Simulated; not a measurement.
# Energy of AlRh along an even scaling of the cell

System: AlRh (Pm-3m, 2 atoms in the cell).
Method: Kohn-Sham DFT of a periodic cell, PBEsol, built-in PAW, no spin polarisation.

The 5 runs differ only in the geometry, by an even scaling of the cell at fixed fractional positions. The structure derives from a Materials Project entry.

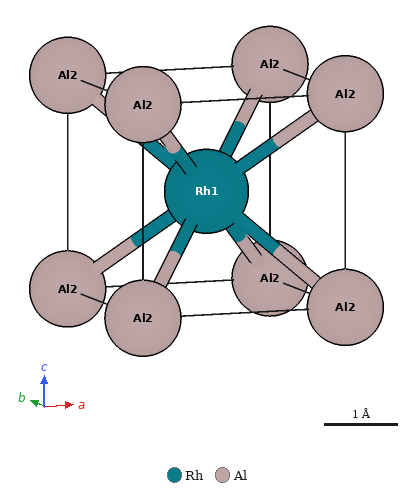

Figure 1. The structure of run 3 (ball-and-stick view of the cell of the calculation, seen slightly off an axis; atoms are numbered from 1 in the order of the input).

**Input of run 3**
```yaml
crystal:
  lattice:
    - [2.97732247, 0.0, 0.0]
    - [0.0, 2.97732247, 0.0]
    - [0.0, 0.0, 2.97732247]
  atoms:
    - { symbol: Rh, position: [0.5, 0.5, 0.5] }
    - { symbol: Al, position: [0.0, 0.0, 0.0] }
hamiltonian:
  xc: pbesol
  pseudopotentials: { kind: paw }
kpoints:
  mp_grid: { grid: [9, 9, 9] }
scf:
  occupations: { method: fermi_dirac, width: 0.05 }
output:
  forces: true
  stress: true
  eigenvalues: true
```

Command:
```bash
dft run input.yaml --threads 2 --pin off --max-ram 5632MiB --backend cpu --events-out ev --progress --plain --runs-dir out
```

Run 2 differs from it as follows:
```diff
-    - [2.97732247, 0.0, 0.0]
-    - [0.0, 2.97732247, 0.0]
-    - [0.0, 0.0, 2.97732247]
+    - [2.9573398379, 0.0, 0.0]
+    - [0.0, 2.9573398379, 0.0]
+    - [0.0, 0.0, 2.9573398379]
```

**Results, with one run withheld**

```tsv
run	volume per atom (Å³)	free energy per atom, from the lowest run given (meV)	pressure (GPa)
1	12.668	10.67	8.06
2	12.932	?	?
3	13.196	0.00	−1.23
4	13.460	5.31	−5.15
5	13.724	16.72	−8.66
```

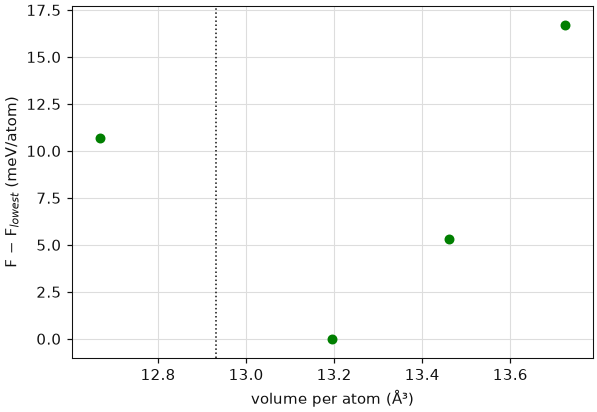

Figure 2. Free energy per atom of the runs given; the dotted line marks run 2.

Fit the runs given and predict run 2.

A quadratic polynomial in V^(−2/3) (the Birch–Murnaghan form), fitted to the 4 runs given, misses them by at most 0.02 meV per atom. With x = V^(−2/3) − 0.17857 Å⁻², it reads F = 0.58981 − 1437.2 x + 6.0326e+05 x² (meV per atom). At run 2 it gives 1.57 meV per atom, and the run itself gives 1.51. The slope of the fit gives a pressure −dF/dV of 3.15 GPa there, and the run prints 3.16 GPa. The fit has its minimum at 13.121 Å³ per atom, where V d²F/dV² gives 212 GPa: the bulk modulus at this level, since symmetry fixes the shape and the positions.

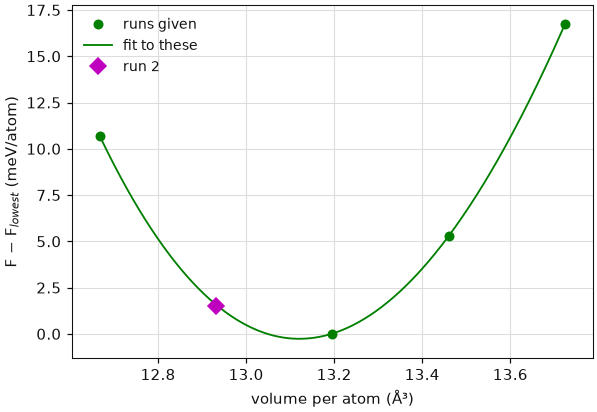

Figure 3. The fit and the withheld run.

**Output, shortened to warnings, some set-up lines, iterations and results (run 2)**
```
Basis set: ecut = 420 eV, 485 PW (Γ), exchange–correlation on 40×40×40 points (8 copies of the dense FFT grid, shifted against one another)
Symmetry: 48 space group operations
k-points: 35 of 729
Initial density: superposition of atomic densities (neutral atoms: chi_scale 0, normalization atom), corrected by the library's trained network
[...]
SCF iter   1: F=—  HF=-6865.477403 eV  |F-HF|=—  |Δ(HF+E_count)|=         —  Δρ=8.67e-3  dr2=2.00e-2  ethr=1.77e-3  ⟨swp⟩=5.1  Hψ=2450  notcnv=0
SCF iter   2: F=—  HF=-6865.473695 eV  |F-HF|=—  |Δ(HF+E_count)|=   3.71e-3  Δρ=1.83e-3  dr2=5.91e-4  ethr=1.00e-4  ⟨swp⟩=2.9  Hψ=1042  notcnv=0  defer=1
SCF iter   3: F=—  HF=-6865.473579 eV  |F-HF|=—  |Δ(HF+E_count)|=   1.16e-4  Δρ=5.91e-4  dr2=3.76e-5  ethr=2.95e-6  ⟨swp⟩=1.5  Hψ=562  notcnv=0  defer=1
SCF iter   4: F=—  HF=-6865.473473 eV  |F-HF|=—  |Δ(HF+E_count)|=   1.05e-4  Δρ=3.38e-5  dr2=6.84e-8  ethr=5.00e-10  ⟨swp⟩=4.8  Hψ=2476  notcnv=0
SCF iter   5: F=-6865.473473 eV  HF=-6865.473473 eV  |F-HF|=2.22e-9  |Δ(HF+E_count)|=   4.80e-8  Δρ=5.14e-6  dr2=3.86e-9  ethr=3.42e-10  ⟨swp⟩=1.5  Hψ=654  notcnv=0
SCF iter   6: F=-6865.473473 eV  HF=-6865.473473 eV  |F-HF|=1.82e-12  |Δ(HF+E_count)|=  3.55e-10  Δρ=7.68e-7  dr2=2.08e-11  ethr=1.93e-11  ⟨swp⟩=1.5  Hψ=1470  notcnv=0
SCF 1 converged in 6 iterations: F = -6865.473473 eV  dr2 = 2.08e-11
SCF converged after 6 iterations
Free energy (F): -6865.473473 eV
Harris-Foulkes:  -6865.473473 eV  (|F-HF|=1.82e-12)
Internal energy: -6865.471232 eV  (E = F + TS)
E sigma→0 (E₀):  -6865.472353 eV
Entropy (-TS):   -0.002242 eV (-1.121 meV/atom)
Fermi energy:    17.351031 eV
--- Per-component energies (eV) ---
  E_band       = -139.988865
  E_kinetic    = 604.030199
  E_local      = -2150.009804  (includes V_loc(G=0)·N_el)
  E_nonlocal   = 366.948360
  E_hartree    = 813.549030
  E_xc         = -262.992338
  E_vxc        = -311.040444  (∫ρ·V_xc dr)
  E_paw        = -3979.695420  (= ΣΔE_a)
  E_vpaw       = -277.016122  (= ΣTr[D̂ρ^β])
  E_aug_tail   = 0.000851  (compensation charges beyond the density's cutoff)
  E_ewald      = -2257.597448
  E_core_change = 0.295339  (= ΣΔE_core)
  E_smearing   = -0.002242  (= −TS)
  E_closure    = -0.000000  (closes the sum)
  Σ components = -6865.473473   (vs F -6865.473473, Δ=0.00e0)
--- Forces (eV/Å), atoms counted from 1 ---
  atom   1  Rh     0.00000000    -0.00000000     0.00000000
  atom   2  Al    -0.00000000     0.00000000     0.00000000
  max |Σ_I F_I| component: 5.40e-29 eV/Å
--- Stress (GPa, compression-positive) ---
        3.156872       0.000000       0.000000
       -0.000000       3.156872       0.000000
        0.000000       0.000000       3.156872
  P = ⅓ Tr σ = 3.1569 GPa (31.569 kbar)
```

Time and hardware: 5 timed runs behind this (PBEsol single point; inputs of 2 atoms) took 1.1 to 1.2 s of wall time each (median 1.1 s), on 2 threads of AMD EPYC 7R43 (Zen 3). The hosts were shared, so the times are rough. The program was a development build.
